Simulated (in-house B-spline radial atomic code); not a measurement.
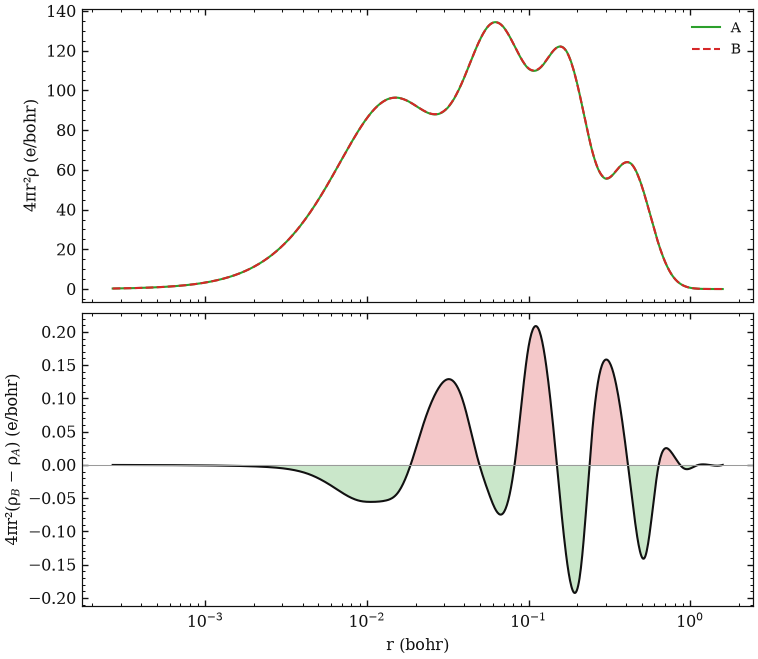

The Re²⁶⁺ ion in [Kr] 4d10 4f3 (high spin) was computed by two methods: B97-1; M06-2X. Both runs are non-relativistic, spin-polarised and spherical. Computed with an in-house B-spline radial code.

The plot shows both radial densities and the radial density of run B less that of run A; on the logarithmic r axis, areas aren't charges.

A is B97-1 and B is M06-2X.

> Where does the charge move between the methods?

B holds 0.033 electrons more than A where the difference is positive (most at r = 0.11 bohr) and as many fewer where it is negative (most at r = 0.19 bohr), out of 49 electrons.

Cost: of two timed runs behind this, the shorter took 0.55 s of wall time and the longer 0.68 s, on one thread (processor not recorded).
